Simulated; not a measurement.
# Single-point calculation of Hf$_{3}$Ga

- system: Hf$_{3}$Ga (I4/mmm, 4 atoms in the cell)
- method: DFT, r2SCAN, plane waves, PAW, no spin polarisation

The structure derives from a Materials Project entry.

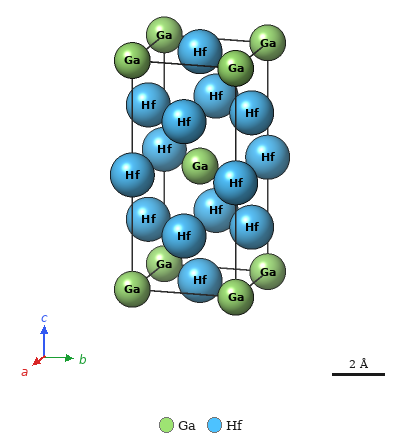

Fig. 1: The structure as given in the input (spheres-only view of the cell 2 times as large as that of the calculation, set on its symmetry axes, seen slightly off an axis). An atom can appear more than once, as a periodic image.

### Key numbers

```json
{"quantity": "outcome", "value": "converged"}
{"quantity": "space group (tolerance 0.01 Å)", "value": "I4/mmm (139)"}
{"quantity": "electrons treated", "value": "91"}
{"quantity": "free energy", "value": "−50990.4151 eV"}
{"quantity": "Fermi energy", "value": "18.495 eV"}
{"quantity": "pressure", "value": "−1.28 GPa"}
{"quantity": "largest force (length of the vector)", "value": "under 0.001 eV/Å"}
{"quantity": "hardware", "value": "4 threads of Intel Xeon @ 2.50GHz (Skylake/Cascade Lake), 32 GiB of memory available, shared host"}
{"quantity": "wall time", "value": "13 s (CPU time 49 s)"}
{"quantity": "peak memory", "value": "0.76 GiB"}
```

### Remarks

Settings chosen away from the usual ones: basis.ecutwfc = "350 eV", scf.lower_state_search = "standard", basis.xc_grid = 2. These settings are looser than, or depart from, a standard set-up, so the numbers are not reference values for this system. Warnings of the run: the cutoff is below the recommended one. Spin–orbit coupling is left out, which matters for Hf.

### Input
```yaml
crystal:
  lattice:
    - [-2.1029931934, 2.1029931934, 4.5903914221]
    - [2.1029931934, -2.1029931934, 4.5903914221]
    - [2.1029931934, 2.1029931934, -4.5903914221]
  atoms:
    - { symbol: Ga, position: [0.0, 0.0, 0.0] }
    - { symbol: Hf, position: [0.75, 0.25, 0.5] }
    - { symbol: Hf, position: [0.25, 0.75, 0.5] }
    - { symbol: Hf, position: [0.5, 0.5, 0.0] }
basis:
  ecutwfc: "350 eV"
  ecutrho_ratio: 4
  xc_grid: 2
kpoints:
  mp_grid: { grid: [12, 12, 12] }
hamiltonian:
  xc: r2scan
scf:
  occupations: { method: gaussian, width: 0.05 }
  lower_state_search: standard
output:
  forces: true
  stress: true
```

Command:
```bash
dft run input.yaml --threads 4 --pin off --max-ram 9216MiB --backend cpu --events-out ev --progress --plain --runs-dir out
```

### Log
```
Warning: basis.ecutwfc = 350 eV is below the records' recommended 500 eV, and the density's cutoff is lower with it unless basis.ecutrho_ratio is high enough to keep the records' density cutoff: compare with a run at a higher cutoff
Warning: basis.ecutrho_ratio = 4 (ecutrho = 1400 eV) is below the records' recommended 2000 eV
Engine: dft, x86_64-unknown-linux-gnu
Pseudopotentials: kind: paw
Pseudopotential: Ga, paw, valence charge 13, recommended cutoff 500 eV (meta_gga), Ga.paw
Pseudopotential: Hf, paw, valence charge 26, recommended cutoff 500 eV (meta_gga), Hf.paw
Functional definition: r2SCAN
  parameter k0 = 0.174
  parameter k1 = 0.065
  parameter a1 = 4.9479
  exchange = r2scan_x(k0 = k0, k1 = k1, a1 = a1)
  correlation = r2scan_c
Crystal: 4 atoms, lattice volume = 81.206 Å³
Basis set: ecut = 350 eV, 1219 PW (Γ), exchange–correlation on 72×72×72 points (8 copies of the dense FFT grid, shifted against one another)
Bands: 54, of which v1, the nominal top of the filled ones, is band 46 counted from 1 (45 counted from 0)
Symmetry: 16 space group operations
Space group: I4/mmm (ITA 139), of the structure as read, at distance tolerance 4.3e-5 Å
k-points: 163 of 1728
Non-local potential: Ga, projectors of the file, l = 0: 2, l = 1: 2, l = 2: 3, l = 3: 1
Non-local potential: Hf, projectors of the file, l = 0: 3, l = 1: 2, l = 2: 2, l = 3: 3
PAW form: soft (Blöchl's): semilocal exchange-correlation on the pseudo side does not see the compensation charge
PAW frozen core: Ga, regenerated for the run's functional (the file was generated under x = pbe(κ = 0.804, μ = 0.2195149727645171), c = pbe(β = 0.06672455060314922))
PAW frozen core: Hf, regenerated for the run's functional (the file was generated under x = pbe(κ = 0.804, μ = 0.2195149727645171), c = pbe(β = 0.06672455060314922))
PAW one-centre angular grid: Ga, 590 points (default); XC on 160 Gauss nodes
PAW one-centre angular grid: Hf, 974 points (default); XC on 160 Gauss nodes
Initial density: superposition of atomic densities (neutral atoms: chi_scale 0, normalization atom), corrected by the library's trained network
Initial wavefunctions: pseudopotential atomic-orbital guess
Functional: x = r2scan, c = r2scan; τ floored in thin density (d = 2e-4 eV/Å³)
SCF iter   1: F=-50990.359052 eV  HF=-50990.370088 eV  |F-HF|=1.10e-2  |Δ(HF+E_count)|=         —  Δρ=9.16e-3  dr2=3.86e-2  dr2_τ=5.82e-2  ethr=1.77e-3  ⟨swp⟩=3.6  Hψ=25612  notcnv=0  defer=12
preconditioner: auto → Kerker (q_TF=auto, 2.781 Å⁻¹)  [metal: Δε(μ)=0.003 eV  Ē_g=17.722 eV  σ=0.050 eV  W_gap=0.04  n_scr=32 (ndim 8)  ℏωp=38.0 eV  f_vac=0.000  D(μ)=3.26/eV (n_scr^D=30)]
SCF iter   2: F=-50990.413162 eV  HF=-50990.410737 eV  |F-HF|=2.42e-3  |Δ(HF+E_count)|=   4.06e-2  Δρ=3.82e-3  dr2=7.40e-3  dr2_τ=1.63e-3  ethr=4.25e-5  ⟨swp⟩=2.0  Hψ=19312  notcnv=0  defer=411
SCF iter   3: F=-50990.414434 eV  HF=-50990.413162 eV  |F-HF|=1.27e-3  |Δ(HF+E_count)|=   2.42e-3  Δρ=2.84e-3  dr2=4.21e-3  dr2_τ=2.74e-4  ethr=8.13e-6  ⟨swp⟩=2.4  Hψ=13485  notcnv=0  defer=411
SCF iter   4: F=-50990.414960 eV  HF=-50990.414995 eV  |F-HF|=3.49e-5  |Δ(HF+E_count)|=   1.83e-3  Δρ=9.06e-4  dr2=5.51e-4  dr2_τ=4.49e-5  ethr=4.63e-6  ⟨swp⟩=2.0  Hψ=10261  notcnv=0  defer=411
SCF iter   5: F=-50990.415098 eV  HF=-50990.415153 eV  |F-HF|=5.56e-5  |Δ(HF+E_count)|=   1.59e-4  Δρ=2.41e-4  dr2=4.35e-5  dr2_τ=3.22e-6  ethr=6.05e-7  ⟨swp⟩=2.0  Hψ=16448  notcnv=0  defer=411
SCF iter   6: F=-50990.415133 eV  HF=-50990.415134 eV  |F-HF|=1.04e-6  |Δ(HF+E_count)|=   1.96e-5  Δρ=6.52e-5  dr2=4.44e-6  dr2_τ=2.39e-7  ethr=4.78e-8  ⟨swp⟩=2.0  Hψ=13857  notcnv=0  defer=411
SCF iter   7: F=-50990.415134 eV  HF=-50990.415134 eV  |F-HF|=8.82e-7  |Δ(HF+E_count)|=   7.01e-7  Δρ=2.47e-5  dr2=7.66e-7  dr2_τ=4.25e-8  ethr=4.88e-9  ⟨swp⟩=2.0  Hψ=15654  notcnv=0  defer=411
SCF iter   8: F=-50990.415134 eV  HF=-50990.415134 eV  |F-HF|=6.45e-8  |Δ(HF+E_count)|=   1.66e-7  Δρ=1.66e-5  dr2=2.06e-7  dr2_τ=1.30e-8  ethr=8.41e-10  ⟨swp⟩=2.0  Hψ=15803  notcnv=0  defer=411
SCF iter   9: F=-50990.415134 eV  HF=-50990.415134 eV  |F-HF|=9.37e-9  |Δ(HF+E_count)|=   1.63e-8  Δρ=4.84e-6  dr2=2.91e-8  dr2_τ=2.52e-9  ethr=1.10e-10  ⟨swp⟩=4.2  Hψ=32180  notcnv=0
SCF 1 converged in 9 iterations: F = -50990.415134 eV  dr2 = 2.91e-8
  greatest PAW one-centre occupation: 0.998 electrons in one spin orbital (limit 2), on the Hf atom at site 3 (counted from 0), in its partial waves of l = 3
SCF converged after 9 iterations
Free energy (F): -50990.415134 eV
Harris-Foulkes:  -50990.415134 eV  (|F-HF|=9.37e-9)
Internal energy: -50990.410744 eV  (E = F + TS)
E sigma→0 (E₀):  -50990.412939 eV
Entropy (-TS):   -0.004390 eV (-1.098 meV/atom)
Fermi energy:    18.494967 eV
--- Per-component energies (eV) ---
  E_band       = 50.739095
  E_kinetic    = 1391.776867
  E_local      = -17103.660596  (includes V_loc(G=0)·N_el)
  E_nonlocal   = -3318.170713
  E_hartree    = 8071.346921
  E_xc         = -913.708042
  E_vxc        = -941.959807  (∫ρ·V_xc dr)
  E_paw        = -22861.964856  (= ΣΔE_a)
  E_vpaw       = 3833.020711  (= ΣTr[D̂ρ^β])
  E_aug_tail   = 0.001400  (compensation charges beyond the density's cutoff)
  E_vtau       = 47.047343  (kinetic-family band-sum trace: ∫τ·v_τ [+ j·A + Jᵃ·Aᵃ] dr)
  E_ewald      = -16256.343221
  E_core_change = 0.311496  (= ΣΔE_core)
  E_smearing   = -0.004390  (= −TS)
  E_closure    = -0.000000  (closes the sum)
  Σ components = -50990.415134   (vs F -50990.415134, Δ=0.00e0)
--- Forces (eV/Å), atoms counted from 1 ---
  atom   1  Ga     0.00000000     0.00000000    -0.00000000
  atom   2  Hf     0.00000000     0.00000000     0.00000000
  atom   3  Hf     0.00000000     0.00000000     0.00000000
  atom   4  Hf     0.00000000     0.00000000     0.00000000
  max |Σ_I F_I| component: 7.55e-29 eV/Å
--- Stress (GPa, compression-positive) ---
       -1.470369       0.000000      -0.000000
        0.000000      -1.470369      -0.000000
        0.000000       0.000000      -0.891070
  P = ⅓ Tr σ = -1.2773 GPa (-12.773 kbar)
```
